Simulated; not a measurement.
# ThSO: band edges against volume, part 2 of 4

Aim: follow the gap, extrema and masses of ThSO with volume.

DFT PBEsol, scalar-relativistic, plane waves, PAW.

So far, gap on the ground-state mesh (eV): step 2 (run at the given cell) 0.983.

## 3. Effective masses

Central differences along 13 directions give the curvature at each extremum. Two step lengths are used, which the caption names.

input.yaml

```yaml
crystal:
  lattice:
    - [3.963, 0.0, 0.0]
    - [0.0, 3.963, 0.0]
    - [0.0, 0.0, 6.746]
  atoms:
    - { symbol: Th, position: [0.0, 0.5, 0.199094227] }
    - { symbol: Th, position: [0.5, 0.0, 0.800905773] }
    - { symbol: S, position: [0.0, 0.5, 0.6385959821] }
    - { symbol: S, position: [0.5, 0.0, 0.3614040179] }
    - { symbol: O, position: [0.0, 0.0, 0.0] }
    - { symbol: O, position: [0.5, 0.5, 0.0] }
kpoints:
  mp_grid: { grid: [8, 8, 4] }
hamiltonian:
  xc: pbesol
scf:
  occupations: { method: gaussian, width: 0.01 }
  n_extra_bands: 12
output:
  eigenvalues: true
  eigenstates:
    kpoints:
      - [0.0, 0.0, 0.0]
      - [0.005045848, 0.0, 0.0]
      - [0.0, 0.005045848, 0.0]
      - [0.0, 0.0, 0.008589274]
      - [0.003567954, 0.003567954, 0.0]
      - [0.003567954, -0.003567954, 0.0]
      - [0.003567954, 0.0, 0.006073534]
      - [0.003567954, 0.0, -0.006073534]
      [... 98 more points cut here ...]
checkpoint:
  read: start.run
  write: ck
  compress: false
  write_wavefunctions: false
  write_every: 100000
```

Command:

```sh
> dft run input.yaml --threads 4 --pin off --max-ram 9216MiB --backend cpu --events-out ev --progress --plain --runs-dir out
```

Numbers of over 12 decimals in the logs are rounded to 6 here.

Output:

```text
Warning: checkpoint.read: basis.xc_grid differs: saved 2, current 1 (points along each axis for each point of the dense box; where the key is left out runs that use forces, runs that use the stress, dielectric runs by a finite field, finite-displacement phonons, runs of phonons.displacement_patterns under a GGA or a meta-GGA, phonons by method: dfpt, dielectric runs by the response, runs on support functions, runs on [...]
[...]
Crystal: 6 atoms, lattice volume = 105.948 Å³
Basis set: ecut = 420 eV, 2079 PW (Γ)
Bands: 36, of which v1, the nominal top of the filled ones, is band 24 counted from 1 (23 counted from 0)
Symmetry: 16 space group operations
[...]
k-points: 45 of 256
[...]
SCF iter   2: F=-29017.270859 eV  HF=-29017.270859 eV  |F-HF|=5.46e-11  |Δ(HF+E_count)|=   3.05e-7  Δρ=7.16e-7  dr2=4.95e-10  ethr=1.70e-12  ⟨swp⟩=6.1  Hψ=5863  notcnv=0
SCF 1 converged in 2 iterations: F = -29017.270859 eV  dr2 = 4.95e-10
[...]
NSCF: frozen V_eff on 106 k-points
SCF converged after 2 iterations
Free energy (F): -29017.270859 eV
[...]
Internal energy: -29017.270859 eV  (E = F + TS)
E sigma→0 (E₀):  -29017.270859 eV
Fermi energy:    12.750822 eV
[...]
--- Band table (eV; the first three rows and the last of 45) ---
  k-point 0: bands = [... 20 lower, 10.3778, 12.2371, 12.2595, 12.2595, 13.2421, 14.6652, 15.2484, 15.4777, ... 8 higher]
  k-point 1: bands = [... 20 lower, 10.6284, 11.7078, 12.0423, 12.0423, 13.4506, 14.4648, 15.2666, 15.5468, ... 8 higher]
  k-point 2: bands = [... 20 lower, 10.9599, 10.9789, 11.7271, 11.7271, 13.9119, 14.0092, 15.2915, 15.5503, ... 8 higher]
  k-point 44: bands = [... 20 lower, 11.1608, 11.1608, 11.2724, 11.2724, 15.3089, 15.3089, 15.4039, 15.4039, ... 8 higher]
```

Run time: 6.1 s. Hardware: 4 threads of Arm Neoverse V1, shared host; peak memory 0.48 GiB.

This step gave:

| Property | Result |
| --- | --- |
| free energy | -29017.2709 eV |
| gap | 0.9826 eV |
| least direct gap at the extrema | 0.9826 eV |

Principal masses from central differences at 0.008 and 0.03 1/Å; none where several bands meet, where no mass tensor could be fitted or where the gap at the point is too small for a parabola. Band extrema:

| band | point | k1 | k2 | k3 | valleys in the zone | degeneracy | E - E_VBM (eV) | direct gap there (eV) | m1 (m_e) | m2 (m_e) | m3 (m_e) | DOS mass of one valley (m_e) | conductivity mass (m_e) | non-parabolicity (1/eV) |
| --- | --- | --- | --- | --- | --- | --- | --- | --- | --- | --- | --- | --- | --- | --- |
| conduction | Γ | 0 | 0 | 0 | 1 | 1 | 0.9826 | 0.9826 | 0.386 | 0.386 | 0.943 | 0.52 | 0.481 | - |
| valence | Γ | 0 | 0 | 0 | 1 | 2 | 0 | 0.9826 | - | - | - | - | - | - |

Cartesian directions of the cell. Directional masses, by row:

| band | point | branch from the edge | offset from the edge (eV) | m along 100 (m_e) | m along 010 (m_e) | m along 001 (m_e) | m along 110 (m_e) | m along 101 (m_e) | m along 011 (m_e) | m along 111 (m_e) |
| --- | --- | --- | --- | --- | --- | --- | --- | --- | --- | --- |
| conduction | Γ | 1 | 0 | 0.386 | 0.386 | 0.943 | 0.386 | 0.548 | 0.548 | 0.481 |
| valence | Γ | 1 | 0 | 0.466 | 0.466 | 0.864 | 1.37 | 0.605 | 0.605 | 1.15 |
| valence | Γ | 2 | 0 | 0.238 | 0.238 | 0.864 | 0.178 | 0.378 | 0.378 | 0.244 |
| valence | Γ | 3 | 0.0224 | 1.09 | 1.09 | 0.323 | 1.09 | 0.492 | 0.492 | 0.6 |

Band alignment, in eV, zero at the valence-band maximum:

|  | energy (eV) |
| --- | --- |
| conduction Γ | 0.98 |
| valence Γ | 0.00 |
| valence Γ | 0.00 |
| valence Γ | -0.02 |

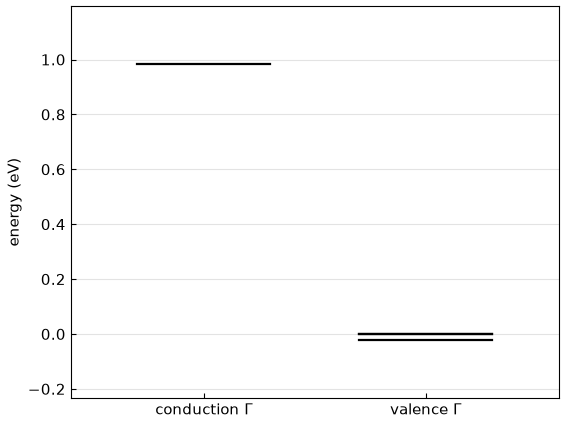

Band alignment.

The refined gap is 0.983 eV, within a few meV of the value on the ground-state mesh. Spin–orbit coupling is left out, and with these heavy atoms it can move the edges and change the masses.

## 4. Another volume, V/V0 1.05

Only what the input leaves free is relaxed, among it some of the cell's degrees of freedom.

The next volume of the series.

The cell differs from the one that the last finished run ended in (a 3.963 → 4.028 Å, b 3.963 → 4.028 Å, c 6.746 → 6.857 Å).

input.yaml

```yaml
crystal:
  lattice:
    - [4.0279787621, 0.0, 0.0]
    - [0.0, 4.0279787621, 0.0]
    - [0.0, 0.0, 6.8566098231]
  atoms:
    - { symbol: Th, position: [0.0, 0.5, 0.199094227] }
    - { symbol: Th, position: [0.5, 0.0, 0.800905773] }
    - { symbol: S, position: [0.0, 0.5, 0.6385959821] }
    - { symbol: S, position: [0.5, 0.0, 0.3614040179] }
    - { symbol: O, position: [0.0, 0.0, 0.0] }
    - { symbol: O, position: [0.5, 0.5, 0.0] }
kpoints:
  mp_grid: { grid: [8, 8, 4] }
hamiltonian:
  xc: pbesol
scf:
  occupations: { method: gaussian, width: 0.02 }
output:
  forces: true
  stress: true
  eigenvalues: true
relax:
  adjacent_minimum: "off"
  f_tol: 0.001
  max_steps: 60
  cell: { stress_tol: 0.02, fix: [volume] }
```

Output:

```text
[...]
Crystal: 6 atoms, lattice volume = 111.246 Å³
Basis set: ecut = 420 eV, 2159 PW (Γ), exchange–correlation on 54×54×96 points (8 copies of the dense FFT grid, shifted against one another)
Bands: 30, of which v1, the nominal top of the filled ones, is band 24 counted from 1 (23 counted from 0)
Symmetry: 16 space group operations
[...]
k-points: 45 of 256
[...]
cell:  # Å, volume = 111.2458 Å³
    - [4.012080, 0, 0.0]
    - [0, 4.012080, 0.0]
    - [0.0, 0.0, 6.911060]
  atoms:
    - { symbol: Th, position: [0, 0.500000, 0.195691] }
    - { symbol: Th, position: [0.500000, 0, 0.804309] }
    - { symbol: S, position: [0, 0.500000, 0.640531] }
    - { symbol: S, position: [0.500000, 0, 0.359469] }
    - { symbol: O, position: [0, 0, 0] }
    - { symbol: O, position: [0.500000, 0.500000, 0] }
[key lines of the parts left out:]
SCF converged after 4 iterations
Free energy (F): -29017.074601 eV
Fermi energy:    12.028682 eV
P = ⅓ Tr σ = -8.6308 GPa (-86.308 kbar)
```

The job ended after 25 s (4 threads; peak memory 0.52 GiB).

Step by step:

| step | energy less that of the first step (eV) | largest force component (eV/Å) | pressure (GPa) | volume (Å³) |
| --- | --- | --- | --- | --- |
| 1 | 0.0000 | 0.4248 | -9.36 | 111.25 |
| 2 | 0.0332 | 0.9674 | -7.43 | 111.25 |
| 3 | -0.0093 | 0.1291 | -8.49 | 111.25 |
| 4 | -0.0117 | 0.0406 | -8.59 | 111.25 |
| 5 | -0.0119 | 0.0006 | -8.64 | 111.25 |
| 6* | -0.0120 | 0.0004 | -8.64 | 111.25 |
| 7 | -0.0120 | 0.0004 | -8.63 | 111.25 |
| 8* | -0.0120 | 0.0005 | -8.63 | 111.25 |

Relaxation steps marked * repeat the geometry before them on a plane-wave basis chosen anew for their cell, so energy and pressure can jump there. Relaxation step 2 was tried and not accepted.

Forces are held to the 16 operations that the run works with; a distortion that breaks them can't arise in this run.

| conventional cell, symmetrised | before | after | change |
| --- | --- | --- | --- |
| a (Å) | 4.028 | 4.012 | -0.4 % |
| b (Å) | 4.028 | 4.012 | -0.4 % |
| c (Å) | 6.857 | 6.911 | +0.8 % |
| volume (Å³/atom) | 18.54 | 18.54 | +0.0 % |

The atoms that moved most (Å, as changes of fractional coordinates times the final cell):

| atom | dx | dy | dz | length |
| --- | --- | --- | --- | --- |
| Th1 | 0.000 | 0.000 | -0.024 | 0.024 |
| Th2 | 0.000 | 0.000 | 0.024 | 0.024 |
| S4 | 0.000 | 0.000 | -0.013 | 0.013 |
| S3 | 0.000 | 0.000 | 0.013 | 0.013 |

Final coordinates:

```xyz
6
Lattice="4.0121 0.0000 0.0000 0.0000 4.0121 0.0000 0.0000 0.0000 6.9111" Properties=species:S:1:pos:R:3 pbc="T T T"
Th    0.0000    2.0060    1.3524
Th    2.0060    0.0000    5.5586
S     0.0000    2.0060    4.4267
S     2.0060    0.0000    2.4843
O     0.0000    0.0000    0.0000
O     2.0060    2.0060    0.0000
```

The relaxation ends with a largest force component of 4.5e-4 eV/Å.

## 5. Band mesh and path, V/V0 1.05

A mesh of 10×10×6 points at fixed density shows where the extrema lie and feeds the interpolation.

input.yaml

```yaml
crystal:
  lattice:
    - [4.0120796292, 0.0, 0.0]
    - [0.0, 4.0120796292, 0.0]
    - [0.0, 0.0, 6.9110604635]
  atoms:
    - { symbol: Th, position: [0.0, 0.5, 0.1956911881] }
    - { symbol: Th, position: [0.5, 0.0, 0.8043088119] }
    - { symbol: S, position: [0.0, 0.5, 0.6405306287] }
    - { symbol: S, position: [0.5, 0.0, 0.3594693713] }
    - { symbol: O, position: [0.0, 0.0, 0.0] }
    - { symbol: O, position: [0.5, 0.5, 0.0] }
kpoints:
  mp_grid: { grid: [8, 8, 4] }
  band_path:
    path:
      - [[0.0, 0.0, 0.0], [0.0, 0.5, 0.0], [0.5, 0.5, 0.0], [0.0, 0.0, 0.0], [0.0, 0.0, 0.5], [0.0, 0.5, 0.5], [0.5, 0.5, 0.5], [0.0, 0.0, 0.5]]
      - [[0.0, 0.5, 0.0], [0.0, 0.5, 0.5]]
      - [[0.5, 0.5, 0.0], [0.5, 0.5, 0.5]]
    npoints: 8
hamiltonian:
  xc: pbesol
scf:
  occupations: { method: gaussian, width: 0.01 }
  n_extra_bands: 12
output:
  eigenvalues: true
  boltztrap: { nscf_kmesh: [10, 10, 6] }
checkpoint:
  read: start.run
  write: ck
  compress: false
  write_wavefunctions: false
  write_every: 100000
```

Output:

```text
[...]
Crystal: 6 atoms, lattice volume = 111.246 Å³
Basis set: ecut = 420 eV, 2159 PW (Γ)
Bands: 36, of which v1, the nominal top of the filled ones, is band 24 counted from 1 (23 counted from 0)
Symmetry: 16 space group operations
[...]
k-points: 45 of 256
[...]
SCF iter   1: F=—  HF=-29017.074657 eV  |F-HF|=—  |Δ(HF+E_count)|=         —  Δρ=7.26e-7  dr2=4.18e-10  ethr=3.07e-8  ⟨swp⟩=4.3  Hψ=12296  notcnv=0
eigensolver tolerance schedule: the retry pair's looser diagonalisation over-reported the residual by 35258.48 of it (diagonalisation noise at 0.54 of the residual, at the tolerance the schedule requests for it); recorded, not acted on — ethr = c·dr2/N_el stays at c = 1.0e-1
[...]
SCF iter   2: F=-29017.074657 eV  HF=-29017.074657 eV  |F-HF|=1.31e-10  |Δ(HF+E_count)|=   3.45e-8  Δρ=5.71e-7  dr2=2.76e-10  ethr=1.00e-12  ⟨swp⟩=6.9  Hψ=6272  notcnv=0
SCF 1 converged in 2 iterations: F = -29017.074657 eV  dr2 = 2.76e-10
[...]
SCF converged after 2 iterations
Free energy (F): -29017.074657 eV
[...]
Internal energy: -29017.074657 eV  (E = F + TS)
E sigma→0 (E₀):  -29017.074657 eV
Fermi energy:    12.028593 eV
[...]
--- Band table (eV; the first three rows and the last of 45) ---
  k-point 0: bands = [... 20 lower, 9.7520, 11.4479, 11.4618, 11.4618, 12.5954, 13.7992, 14.3119, 14.5690, ... 8 higher]
  k-point 1: bands = [... 20 lower, 9.9709, 10.9467, 11.2650, 11.2650, 12.7762, 13.6326, 14.3261, 14.6349, ... 8 higher]
  k-point 2: bands = [... 20 lower, 10.2640, 10.2659, 10.9833, 10.9833, 13.2105, 13.2109, 14.3438, 14.6514, ... 8 higher]
  k-point 44: bands = [... 20 lower, 10.3761, 10.3761, 10.4477, 10.4477, 14.3584, 14.3584, 14.4855, 14.4855, ... 8 higher]
```

Wall time 7.1 s (4 threads); peak memory 0.49 GiB; 27 s of CPU time.

Numbers from this step:

| Item | Value |
| --- | --- |
| free energy | -29017.0747 eV |

Electronic bands along the path, in eV, zero at the Fermi level of the run; v1 is the highest filled band, c1 the lowest empty one:

| point | v4 | v3 | v2 | v1 | c1 | c2 | c3 | c4 |
| --- | --- | --- | --- | --- | --- | --- | --- | --- |
| Γ | -2.28 | -0.58 | -0.57 | -0.57 | 0.57 | 1.77 | 2.28 | 2.54 |
| X | -2.34 | -2.34 | -1.75 | -1.75 | 2.20 | 2.20 | 2.70 | 2.70 |
| M | -2.34 | -2.34 | -1.63 | -1.63 | 2.17 | 2.17 | 2.72 | 2.72 |
| Γ | -2.28 | -0.58 | -0.57 | -0.57 | 0.57 | 1.77 | 2.28 | 2.54 |
| Z | -1.76 | -1.76 | -1.04 | -1.04 | 1.18 | 1.18 | 2.31 | 2.62 |
| R | -2.18 | -2.18 | -1.56 | -1.56 | 2.22 | 2.22 | 2.70 | 2.70 |
| A | -1.65 | -1.65 | -1.58 | -1.58 | 2.33 | 2.33 | 2.46 | 2.46 |
| Z | -1.76 | -1.76 | -1.04 | -1.04 | 1.18 | 1.18 | 2.31 | 2.62 |
| jump to X | -2.34 | -2.34 | -1.75 | -1.75 | 2.20 | 2.20 | 2.70 | 2.70 |
| R | -2.18 | -2.18 | -1.56 | -1.56 | 2.22 | 2.22 | 2.70 | 2.70 |
| jump to M | -2.34 | -2.34 | -1.63 | -1.63 | 2.17 | 2.17 | 2.72 | 2.72 |
| A | -1.65 | -1.65 | -1.58 | -1.58 | 2.33 | 2.33 | 2.46 | 2.46 |

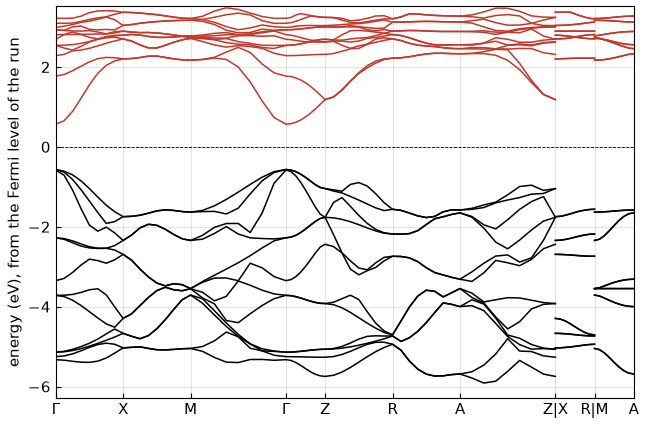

Electronic bands along the path; lines of filled and empty bands in two colours.

The path shows a direct gap of 1.13 eV (valence top at Γ, conduction bottom at Γ).

## 6. Curvature at the band edges, V/V0 1.05

input.yaml, the sections that differ from step 5:

```yaml
kpoints:
  mp_grid: { grid: [8, 8, 4] }
output:
  eigenvalues: true
  eigenstates:
    kpoints:
      - [0.0, 0.0, 0.0]
      - [0.005108338, 0.0, 0.0]
      - [0.0, 0.005108338, 0.0]
      - [0.0, 0.0, 0.008799435]
      - [0.003612141, 0.003612141, 0.0]
      - [0.003612141, -0.003612141, 0.0]
      - [0.003612141, 0.0, 0.00622214]
      - [0.003612141, 0.0, -0.00622214]
      [... 98 more points cut here ...]
# crystal, hamiltonian, scf, checkpoint: as in step 5
```

Output:

```text
[...]
Crystal: 6 atoms, lattice volume = 111.246 Å³
Basis set: ecut = 420 eV, 2159 PW (Γ)
Bands: 36, of which v1, the nominal top of the filled ones, is band 24 counted from 1 (23 counted from 0)
Symmetry: 16 space group operations
[...]
k-points: 45 of 256
[...]
--- Band table (eV; the first three rows and the last of 45) ---
  k-point 0: bands = [... 20 lower, 9.7520, 11.4479, 11.4618, 11.4618, 12.5954, 13.7992, 14.3119, 14.5690, ... 8 higher]
  k-point 1: bands = [... 20 lower, 9.9709, 10.9467, 11.2650, 11.2650, 12.7762, 13.6326, 14.3261, 14.6349, ... 8 higher]
  k-point 2: bands = [... 20 lower, 10.2640, 10.2659, 10.9833, 10.9833, 13.2105, 13.2109, 14.3438, 14.6514, ... 8 higher]
  k-point 44: bands = [... 20 lower, 10.3761, 10.3761, 10.4477, 10.4477, 14.3584, 14.3584, 14.4855, 14.4855, ... 8 higher]
[key lines of the parts left out:]
SCF converged after 2 iterations
Free energy (F): -29017.074657 eV
Fermi energy:    12.028593 eV
```

Elapsed: 6.6 s, on 4 threads; peak memory 0.49 GiB.

At V/V0 = 1.05 the gap is 1.13 eV, from Γ to Γ, against 0.98 eV (Γ to Γ) at 1.

## 7. Another volume, V/V0 1.025

The next volume of the series.

The cell differs from the one that the last finished run ended in (a 4.012 → 3.996 Å, b 4.012 → 3.996 Å, c 6.911 → 6.802 Å).

input.yaml

```yaml
crystal:
  lattice:
    - [3.9957535514, 0.0, 0.0]
    - [0.0, 3.9957535514, 0.0]
    - [0.0, 0.0, 6.8017545945]
  atoms:
    - { symbol: Th, position: [0.0, 0.5, 0.199094227] }
    - { symbol: Th, position: [0.5, 0.0, 0.800905773] }
    - { symbol: S, position: [0.0, 0.5, 0.6385959821] }
    - { symbol: S, position: [0.5, 0.0, 0.3614040179] }
    - { symbol: O, position: [0.0, 0.0, 0.0] }
    - { symbol: O, position: [0.5, 0.5, 0.0] }
kpoints:
  mp_grid: { grid: [8, 8, 4] }
hamiltonian:
  xc: pbesol
scf:
  occupations: { method: gaussian, width: 0.02 }
output:
  forces: true
  stress: true
  eigenvalues: true
relax:
  adjacent_minimum: "off"
  f_tol: 0.001
  max_steps: 60
  cell: { stress_tol: 0.02, fix: [volume] }
```

Output:

```text
[...]
Crystal: 6 atoms, lattice volume = 108.597 Å³
Basis set: ecut = 420 eV, 2127 PW (Γ), exchange–correlation on 54×54×96 points (8 copies of the dense FFT grid, shifted against one another)
Bands: 30, of which v1, the nominal top of the filled ones, is band 24 counted from 1 (23 counted from 0)
Symmetry: 16 space group operations
[...]
k-points: 45 of 256
[...]
cell:  # Å, volume = 108.5971 Å³
    - [3.988182, 0, 0.0]
    - [0, 3.988182, 0.0]
    - [0.0, 0.0, 6.827607]
  atoms:
    - { symbol: Th, position: [0, 0.5, 0.197478] }
    - { symbol: Th, position: [0.5, 0, 0.802522] }
    - { symbol: S, position: [0, 0.5, 0.639296] }
    - { symbol: S, position: [0.5, 0, 0.360704] }
    - { symbol: O, position: [0, 0, 0] }
    - { symbol: O, position: [0.5, 0.5, 0] }
[key lines of the parts left out:]
SCF converged after 5 iterations
Free energy (F): -29017.196308 eV
Fermi energy:    12.383613 eV
P = ⅓ Tr σ = -6.0170 GPa (-60.170 kbar)
```

It took 21 s on 4 threads; peak memory 0.51 GiB; 81 s of CPU time.

Step by step:

| step | energy less that of the first step (eV) | largest force component (eV/Å) | pressure (GPa) | volume (Å³) |
| --- | --- | --- | --- | --- |
| 1 | 0.0000 | 0.2234 | -6.37 | 108.60 |
| 2 | 0.0080 | 0.4968 | -5.41 | 108.60 |
| 3 | -0.0027 | 0.0550 | -5.98 | 108.60 |
| 4 | -0.0030 | 0.0235 | -6.00 | 108.60 |
| 5 | -0.0031 | 0.0035 | -6.02 | 108.60 |
| 6 | -0.0031 | 0.0001 | -6.02 | 108.60 |
| 7* | -0.0032 | 0.0000 | -6.02 | 108.60 |

Relaxation steps marked * repeat the geometry before them on a plane-wave basis chosen anew for their cell, so energy and pressure can jump there. Relaxation step 2 was tried and not accepted.

Forces are held to the 16 operations that the run works with; a distortion that breaks them can't arise in this run.

| conventional cell, symmetrised | before | after | change |
| --- | --- | --- | --- |
| a (Å) | 3.996 | 3.988 | -0.2 % |
| b (Å) | 3.996 | 3.988 | -0.2 % |
| c (Å) | 6.802 | 6.828 | +0.4 % |
| volume (Å³/atom) | 18.10 | 18.10 | -0.0 % |

The atoms that moved most (Å, as changes of fractional coordinates times the final cell):

| atom | dx | dy | dz | length |
| --- | --- | --- | --- | --- |
| Th1 | 0.000 | 0.000 | -0.011 | 0.011 |
| Th2 | 0.000 | 0.000 | 0.011 | 0.011 |

## 8. Band mesh and path, V/V0 1.025

input.yaml

```yaml
crystal:
  lattice:
    - [3.9881816175, 0.0, 0.0]
    - [0.0, 3.9881816175, 0.0]
    - [0.0, 0.0, 6.8276066404]
  atoms:
    - { symbol: Th, position: [0.0, 0.5, 0.1974784867] }
    - { symbol: Th, position: [0.5, 0.0, 0.8025215133] }
    - { symbol: S, position: [0.0, 0.5, 0.6392959061] }
    - { symbol: S, position: [0.5, 0.0, 0.3607040939] }
    - { symbol: O, position: [0.0, 0.0, 0.0] }
    - { symbol: O, position: [0.5, 0.5, 0.0] }
kpoints:
  mp_grid: { grid: [8, 8, 4] }
  band_path:
    path:
      - [[0.0, 0.0, 0.0], [0.0, 0.5, 0.0], [0.5, 0.5, 0.0], [0.0, 0.0, 0.0], [0.0, 0.0, 0.5], [0.0, 0.5, 0.5], [0.5, 0.5, 0.5], [0.0, 0.0, 0.5]]
      - [[0.0, 0.5, 0.0], [0.0, 0.5, 0.5]]
      - [[0.5, 0.5, 0.0], [0.5, 0.5, 0.5]]
    npoints: 8
hamiltonian:
  xc: pbesol
scf:
  occupations: { method: gaussian, width: 0.01 }
  n_extra_bands: 12
output:
  eigenvalues: true
  boltztrap: { nscf_kmesh: [10, 10, 6] }
checkpoint:
  read: start.run
  write: ck
  compress: false
  write_wavefunctions: false
  write_every: 100000
```

Output:

```text
[...]
Crystal: 6 atoms, lattice volume = 108.597 Å³
Basis set: ecut = 420 eV, 2127 PW (Γ)
Bands: 36, of which v1, the nominal top of the filled ones, is band 24 counted from 1 (23 counted from 0)
Symmetry: 16 space group operations
[...]
k-points: 45 of 256
[...]
--- Band table (eV; the first three rows and the last of 45) ---
  k-point 0: bands = [... 20 lower, 10.0530, 11.8272, 11.8535, 11.8535, 12.9135, 14.2247, 14.7716, 15.0144, ... 8 higher]
  k-point 1: bands = [... 20 lower, 10.2879, 11.3133, 11.6470, 11.6470, 13.1082, 14.0415, 14.7879, 15.0824, ... 8 higher]
  k-point 2: bands = [... 20 lower, 10.5989, 10.6092, 11.3503, 11.3503, 13.5556, 13.6037, 14.8089, 15.0969, ... 8 higher]
  k-point 44: bands = [... 20 lower, 10.7553, 10.7553, 10.8541, 10.8541, 14.8244, 14.8244, 14.9367, 14.9367, ... 8 higher]
[key lines of the parts left out:]
SCF converged after 2 iterations
Free energy (F): -29017.196358 eV
Fermi energy:    12.383518 eV
```

Run time: 6.7 s. Hardware: 4 threads; peak memory 0.48 GiB.

[end of part 2 of 4]

[Launcher and loader lines and one remark on files are left out of these logs.]

[Logs are printed without paths, hosts, clocks, repeated set-up lines and the standing remarks that a program may print on its own settings, such as how far it seeks lower states.]

[Hosts, paths, dates, database ids (printed as entryN), source tags and the programs' standing remarks are cut or masked in the printed files.]
